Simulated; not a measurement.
# Band extrema and thermoelectric coefficients of TiO2, part 3 of 4

Aim: where do the bands of TiO2 have their extrema, how heavy are electrons and holes, and what Seebeck coefficient follows?

DFT PBEsol, scalar-relativistic, plane waves, PAW; PAW set soft_1.

So far, gap on the ground-state mesh (eV): step 2 (a first look on a coarse mesh) 2.50; step 3 (relaxing cell and atoms, k-mesh 4×8×6, smearing width 0.02 eV) 2.57. The relaxed cell has a, b, c = 9.389, 2.945, 4.899 Å (conventional setting).

**5. Bands over the whole zone**

A mesh of 6×14×10 points at fixed density shows where the extrema lie and feeds the interpolation.

Contents of input.yaml:

```yaml
crystal:
  lattice:
    - [9.3887422199, 0.0, 0.0]
    - [0.0, 2.9454593365, 0.0]
    - [0.0, 0.0, 4.8992027628]
  atoms:
    - { symbol: Ti, position: [0.1368354903, 0.25, 0.9228663358] }
    - { symbol: Ti, position: [0.8631645097, 0.75, 0.0771336642] }
    - { symbol: Ti, position: [0.3631645097, 0.75, 0.4228663358] }
    - { symbol: Ti, position: [0.6368354903, 0.25, 0.5771336642] }
    - { symbol: O, position: [0.2662035836, 0.25, 0.6310322709] }
    - { symbol: O, position: [0.7337964164, 0.75, 0.3689677291] }
    - { symbol: O, position: [0.2337964164, 0.75, 0.1310322709] }
    - { symbol: O, position: [0.7662035836, 0.25, 0.8689677291] }
    - { symbol: O, position: [0.9720921057, 0.25, 0.2054918388] }
    - { symbol: O, position: [0.0279078943, 0.75, 0.7945081612] }
    - { symbol: O, position: [0.5279078943, 0.75, 0.7054918388] }
    - { symbol: O, position: [0.4720921057, 0.25, 0.2945081612] }
kpoints:
  mp_grid: { grid: [4, 8, 6] }
  band_path:
    path:
      - [[0.0, 0.0, 0.0], [0.5, 0.0, 0.0], [0.5, 0.5, 0.0], [0.0, 0.5, 0.0], [0.0, 0.0, 0.0], [0.0, 0.0, 0.5], [0.5, 0.0, 0.5], [0.5, 0.5, 0.5], [0.0, 0.5, 0.5], [0.0, 0.0, 0.5]]
      - [[0.5, 0.0, 0.0], [0.5, 0.0, 0.5]]
      - [[0.0, 0.5, 0.0], [0.0, 0.5, 0.5]]
      - [[0.5, 0.5, 0.0], [0.5, 0.5, 0.5]]
    npoints: 8
hamiltonian:
  xc: pbesol
  pseudopotentials: { kind: paw, paw: { folder: soft_1 }, xc_functional: pbe }
scf:
  occupations: { method: gaussian, width: 0.01 }
  n_extra_bands: 18
output:
  eigenvalues: true
  boltztrap: { nscf_kmesh: [6, 14, 10] }
basis:
  ecutwfc: 600.0
checkpoint:
  read: start.run
  write: ck
  compress: false
  write_wavefunctions: false
  write_every: 100000
```

Launch:

```console
dft run input.yaml --threads 4 --pin off --max-ram 16384MiB --backend cpu --events-out ev --progress --plain --runs-dir out
```

Numbers of over 12 decimals in the logs are rounded to 6 here.

The program printed:

```text
Warning: checkpoint.read: basis.xc_grid differs: saved 2, current 1 (points along each axis for each point of the dense box; where the key is left out runs that use forces, runs that use the stress, dielectric runs by a finite field, finite-displacement phonons, runs of phonons.displacement_patterns under a GGA or a meta-GGA, phonons by method: dfpt, dielectric runs by the response, runs on support functions, runs on [...]
[...]
Crystal: 12 atoms, lattice volume = 135.483 Å³
Basis set: ecut = 600 eV, 4533 PW (Γ)
Bands: 66, of which v1, the nominal top of the filled ones, is band 48 counted from 1 (47 counted from 0)
Symmetry: 8 space group operations
[...]
k-points: 60 of 192
[...]
SCF iter   1: F=—  HF=-14398.888482 eV  |F-HF|=—  |Δ(HF+E_count)|=         —  Δρ=8.77e-7  dr2=6.94e-10  ethr=7.68e-8  ⟨swp⟩=4.0  Hψ=27351  notcnv=0
eigensolver tolerance schedule: the retry pair's looser diagonalisation over-reported the residual by 106186.77 of it (diagonalisation noise at an unbounded share of the residual, at the tolerance the schedule requests for it); recorded, not acted on — ethr = c·dr2/N_el stays at c = 1.0e-1
[...]
SCF iter   2: F=-14398.888482 eV  HF=-14398.888482 eV  |F-HF|=1.27e-9  |Δ(HF+E_count)|=   1.04e-7  Δρ=1.22e-6  dr2=1.73e-9  ethr=1.00e-12  ⟨swp⟩=6.0  Hψ=12628  notcnv=0
SCF 1 converged in 2 iterations: F = -14398.888482 eV  dr2 = 1.73e-9
[...]
NSCF: frozen V_eff on 100 k-points
[...]
SCF converged after 2 iterations
Free energy (F): -14398.888482 eV
[...]
Internal energy: -14398.888482 eV  (E = F + TS)
E sigma→0 (E₀):  -14398.888482 eV
Fermi energy:    8.459279 eV
[...]
--- Band table (eV; the first three rows and the last of 60) ---
  k-point 0: bands = [... 44 lower, 6.5733, 6.9827, 7.0851, 7.1733, 9.8915, 10.0011, 10.1928, 10.3402, ... 14 higher]
  k-point 1: bands = [... 44 lower, 6.5500, 6.8238, 6.9412, 7.0355, 9.9390, 10.0541, 10.2225, 10.3856, ... 14 higher]
  k-point 2: bands = [... 44 lower, 6.3484, 6.4925, 6.6670, 6.7992, 10.0469, 10.2001, 10.2610, 10.2753, ... 14 higher]
  k-point 59: bands = [... 44 lower, 6.4273, 6.4273, 6.4273, 6.4273, 10.2623, 10.2623, 10.2623, 10.2623, ... 14 higher]
```

Wall time 54 s (4 threads of Arm Neoverse V2, shared host); peak memory 1.5 GiB.

Numbers from this step:

| Property | Result |
| --- | --- |
| free energy | -14398.8885 eV |

The electronic bands at the labelled points (eV, zero at the Fermi level of the run; v1 is the highest filled band, c1 the lowest empty one):

```csv
point,v4,v3,v2,v1,c1,c2,c3,c4
Γ,-1.89,-1.48,-1.37,-1.29,1.43,1.54,1.73,1.88
X,-1.73,-1.73,-1.58,-1.58,1.63,1.63,1.84,1.84
S,-2.38,-2.38,-2.38,-2.38,1.76,1.76,1.76,1.76
Y,-2.61,-2.61,-2.26,-2.26,1.66,1.66,1.83,1.83
Γ,-1.89,-1.48,-1.37,-1.29,1.43,1.54,1.73,1.88
Z,-2.04,-2.04,-1.91,-1.91,1.69,1.69,1.87,1.87
U,-2.07,-2.07,-1.57,-1.57,1.72,1.72,1.76,1.76
R,-2.03,-2.03,-2.03,-2.03,1.80,1.80,1.80,1.80
T,-2.09,-2.09,-1.96,-1.96,1.78,1.78,1.81,1.81
Z,-2.04,-2.04,-1.91,-1.91,1.69,1.69,1.87,1.87
jump to X,-1.73,-1.73,-1.58,-1.58,1.63,1.63,1.84,1.84
U,-2.07,-2.07,-1.57,-1.57,1.72,1.72,1.76,1.76
jump to Y,-2.61,-2.61,-2.26,-2.26,1.66,1.66,1.83,1.83
T,-2.09,-2.09,-1.96,-1.96,1.78,1.78,1.81,1.81
jump to S,-2.38,-2.38,-2.38,-2.38,1.76,1.76,1.76,1.76
R,-2.03,-2.03,-2.03,-2.03,1.80,1.80,1.80,1.80
```

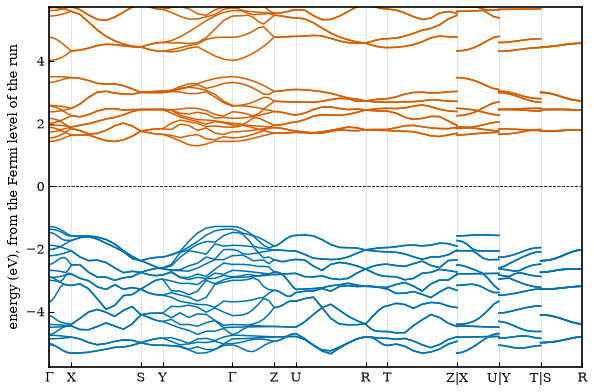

Electronic bands along the path; lines of filled and empty bands in two colours.

On this path the gap is indirect, 2.57 eV, with the valence top between Y and Γ and the conduction bottom between Y and Γ. The least direct gap is 2.69 eV.

**6. Search between mesh points**

An extremum need not lie on a mesh point. Small steps around each candidate give slope and curvature, and a Newton step moves towards the true extremum.

input.yaml, the sections that differ from step 5:

```yaml
kpoints:
  mp_grid: { grid: [4, 8, 6] }
output:
  eigenvalues: true
  eigenstates:
    kpoints:
      - [0.0, 0.285714286, 0.0]
      - [0.083333333, 0.285714286, 0.0]
      - [0.0, 0.311857824, 0.0]
      - [0.0, 0.285714286, 0.043484727]
      - [0.058925565, 0.304200559, 0.0]
      - [0.058925565, 0.267228012, 0.0]
      - [0.058925565, 0.285714286, 0.030748346]
      - [0.058925565, 0.285714286, -0.030748346]
      [... 49 more points cut here ...]
# crystal, hamiltonian, scf, basis, checkpoint: as in step 5
```

The program printed:

```text
[...]
Crystal: 12 atoms, lattice volume = 135.483 Å³
Basis set: ecut = 600 eV, 4533 PW (Γ)
Bands: 66, of which v1, the nominal top of the filled ones, is band 48 counted from 1 (47 counted from 0)
Symmetry: 8 space group operations
[...]
k-points: 60 of 192
[...]
SCF iter   2: F=-14398.888482 eV  HF=-14398.888482 eV  |F-HF|=1.27e-9  |Δ(HF+E_count)|=   1.04e-7  Δρ=1.22e-6  dr2=1.73e-9  ethr=1.00e-12  ⟨swp⟩=6.0  Hψ=12628  notcnv=0
SCF 1 converged in 2 iterations: F = -14398.888482 eV  dr2 = 1.73e-9
[...]
SCF converged after 2 iterations
Free energy (F): -14398.888482 eV
[...]
Internal energy: -14398.888482 eV  (E = F + TS)
E sigma→0 (E₀):  -14398.888482 eV
Fermi energy:    8.459279 eV
[...]
--- Band table (eV; the first three rows and the last of 60) ---
  k-point 0: bands = [... 44 lower, 6.5733, 6.9827, 7.0851, 7.1733, 9.8915, 10.0011, 10.1928, 10.3402, ... 14 higher]
  k-point 1: bands = [... 44 lower, 6.5500, 6.8238, 6.9412, 7.0355, 9.9390, 10.0541, 10.2225, 10.3856, ... 14 higher]
  k-point 2: bands = [... 44 lower, 6.3484, 6.4925, 6.6670, 6.7992, 10.0469, 10.2001, 10.2610, 10.2753, ... 14 higher]
  k-point 59: bands = [... 44 lower, 6.4273, 6.4273, 6.4273, 6.4273, 10.2623, 10.2623, 10.2623, 10.2623, ... 14 higher]
```

Elapsed: 21 s, on 4 threads; peak memory 1 GiB; 84 s of CPU time.

**7. Search between mesh points**

Changes to input.yaml since step 6:

```diff
@@ -30,10 +30,10 @@
     kpoints:
-      - [0.0, 0.285714286, 0.0]
-      - [0.083333333, 0.285714286, 0.0]
-      - [0.0, 0.311857824, 0.0]
-      - [0.0, 0.285714286, 0.043484727]
-      - [0.058925565, 0.304200559, 0.0]
-      - [0.058925565, 0.267228012, 0.0]
-      - [0.058925565, 0.285714286, 0.030748346]
-      - [0.058925565, 0.285714286, -0.030748346]
+      - [0.0, 0.258312775, 0.0]
+      - [0.027777778, 0.258312775, 0.0]
+      - [0.0, 0.267027288, 0.0]
+      - [0.0, 0.258312775, 0.014494909]
+      - [0.019641855, 0.264474866, 0.0]
+      - [0.019641855, 0.252150684, 0.0]
+      - [0.019641855, 0.258312775, 0.010249449]
+      - [0.019641855, 0.258312775, -0.010249449]
       [... 49 more points cut here ...]
```

The program printed:

```text
[...]
Crystal: 12 atoms, lattice volume = 135.483 Å³
Basis set: ecut = 600 eV, 4533 PW (Γ)
Bands: 66, of which v1, the nominal top of the filled ones, is band 48 counted from 1 (47 counted from 0)
Symmetry: 8 space group operations
[...]
k-points: 60 of 192
[...]
--- Band table (eV; the first three rows and the last of 60) ---
  k-point 0: bands = [... 44 lower, 6.5733, 6.9827, 7.0851, 7.1733, 9.8915, 10.0011, 10.1928, 10.3402, ... 14 higher]
  k-point 1: bands = [... 44 lower, 6.5500, 6.8238, 6.9412, 7.0355, 9.9390, 10.0541, 10.2225, 10.3856, ... 14 higher]
  k-point 2: bands = [... 44 lower, 6.3484, 6.4925, 6.6670, 6.7992, 10.0469, 10.2001, 10.2610, 10.2753, ... 14 higher]
  k-point 59: bands = [... 44 lower, 6.4273, 6.4273, 6.4273, 6.4273, 10.2623, 10.2623, 10.2623, 10.2623, ... 14 higher]
[key lines of the parts left out:]
SCF converged after 2 iterations
Free energy (F): -14398.888482 eV
Fermi energy:    8.459279 eV
```

Run time: 22 s. Hardware: 4 threads; peak memory 1 GiB; 85 s of CPU time.

**8. Curvature at the band edges**

The curvature is taken from levels at small steps around each extremum, in 13 directions and at two step lengths.

Changes to input.yaml since step 7:

```diff
@@ -30,11 +30,11 @@
     kpoints:
-      - [0.0, 0.258312775, 0.0]
-      - [0.027777778, 0.258312775, 0.0]
-      - [0.0, 0.267027288, 0.0]
-      - [0.0, 0.258312775, 0.014494909]
-      - [0.019641855, 0.264474866, 0.0]
-      - [0.019641855, 0.252150684, 0.0]
-      - [0.019641855, 0.258312775, 0.010249449]
-      - [0.019641855, 0.258312775, -0.010249449]
-      [... 49 more points cut here ...]
+      - [0.0, 0.258478368, 0.0]
+      - [0.011954118, 0.258478368, 0.0]
+      - [0.0, 0.262228643, 0.0]
+      - [0.0, 0.258478368, 0.006237859]
+      - [0.008452838, 0.261130213, 0.0]
+      - [0.008452838, 0.255826523, 0.0]
+      - [0.008452838, 0.258478368, 0.004410832]
+      - [0.008452838, 0.258478368, -0.004410832]
+      [... 151 more points cut here ...]
 basis:
```

The program printed:

```text
[...]
Crystal: 12 atoms, lattice volume = 135.483 Å³
Basis set: ecut = 600 eV, 4533 PW (Γ)
Bands: 66, of which v1, the nominal top of the filled ones, is band 48 counted from 1 (47 counted from 0)
Symmetry: 8 space group operations
[...]
k-points: 60 of 192
[...]
SCF iter   2: F=-14398.888482 eV  HF=-14398.888482 eV  |F-HF|=1.27e-9  |Δ(HF+E_count)|=   1.04e-7  Δρ=1.22e-6  dr2=1.73e-9  ethr=1.00e-12  ⟨swp⟩=6.0  Hψ=12628  notcnv=0
SCF 1 converged in 2 iterations: F = -14398.888482 eV  dr2 = 1.73e-9
[...]
SCF converged after 2 iterations
Free energy (F): -14398.888482 eV
[...]
Internal energy: -14398.888482 eV  (E = F + TS)
E sigma→0 (E₀):  -14398.888482 eV
Fermi energy:    8.459279 eV
[...]
--- Band table (eV; the first three rows and the last of 60) ---
  k-point 0: bands = [... 44 lower, 6.5733, 6.9827, 7.0851, 7.1733, 9.8915, 10.0011, 10.1928, 10.3402, ... 14 higher]
  k-point 1: bands = [... 44 lower, 6.5500, 6.8238, 6.9412, 7.0355, 9.9390, 10.0541, 10.2225, 10.3856, ... 14 higher]
  k-point 2: bands = [... 44 lower, 6.3484, 6.4925, 6.6670, 6.7992, 10.0469, 10.2001, 10.2610, 10.2753, ... 14 higher]
  k-point 59: bands = [... 44 lower, 6.4273, 6.4273, 6.4273, 6.4273, 10.2623, 10.2623, 10.2623, 10.2623, ... 14 higher]
```

It took 39 s on 4 threads; peak memory 1.4 GiB; 2.6 min of CPU time.

This step gave:

```yaml
gap: 2.567 eV
least_direct_gap_at_the_extrema: 2.710 eV
```

Principal masses from central differences at 0.008 and 0.03 1/Å; none where several bands meet, where no mass tensor could be fitted or where the gap at the point is too small for a parabola. Band extrema:

```csv
band,point,k1,k2,k3,valleys in the zone,degeneracy,E - E_VBM (eV),direct gap there (eV),m1 (m_e),m2 (m_e),m3 (m_e),DOS mass of one valley (m_e),conductivity mass (m_e),non-parabolicity (1/eV)
conduction,Γ-Y 0.52,0,0.2585,0,2,1,2.567,2.809,1.4,2.5,7.58,2.98,2.41,-
conduction,Γ-Y 0.15,0,0.077,0,2,1,2.709,2.71,1.97,3.91,5.44,3.47,3.16,-
valence,Γ-Y 0.18,0,0.0886,0,2,1,0,2.71,1.16,1.44,8.29,2.4,1.79,-
```

Cartesian directions of the cell. Directional masses, by row:

```csv
band,point,branch from the edge,offset from the edge (eV),m along 100 (m_e),m along 010 (m_e),m along 001 (m_e),m along 110 (m_e),m along 101 (m_e),m along 011 (m_e),m along 111 (m_e)
conduction,Γ-Y 0.52,1,0,2.5,1.4,7.57,1.8,3.76,2.37,2.41
conduction,Γ-Y 0.15,1,0,1.97,5.43,3.9,2.89,2.62,4.56,3.16
valence,Γ-Y 0.18,1,0,1.16,8.34,1.44,2.03,1.29,2.45,1.8
valence,Γ-Y 0.18,2,0.1017,1.59,1.63,0.657,1.61,0.926,0.938,1.08
```

Band alignment, in eV, zero at the valence-band maximum:

```csv
,energy (eV)
conduction Γ-Y 0.52,2.57
conduction Γ-Y 0.15,2.71
valence Γ-Y 0.18,0.00
valence Γ-Y 0.18,-0.10
```

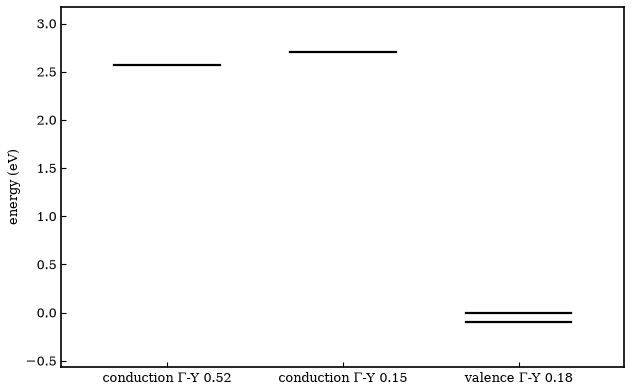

Band alignment.

The refined gap is 2.567 eV, 4 meV under the value on the ground-state mesh, which misses an extremum.

(Part 3 of 4 ends here.)

[Launcher and loader lines and one remark on files are left out of these logs.]

[Logs are printed without paths, hosts, clocks, repeated set-up lines and the standing remarks that a program may print on its own settings, such as how far it seeks lower states.]

[Hosts, paths, dates, database ids (printed as entryN), source tags and the programs' standing remarks are cut or masked in the printed files.]
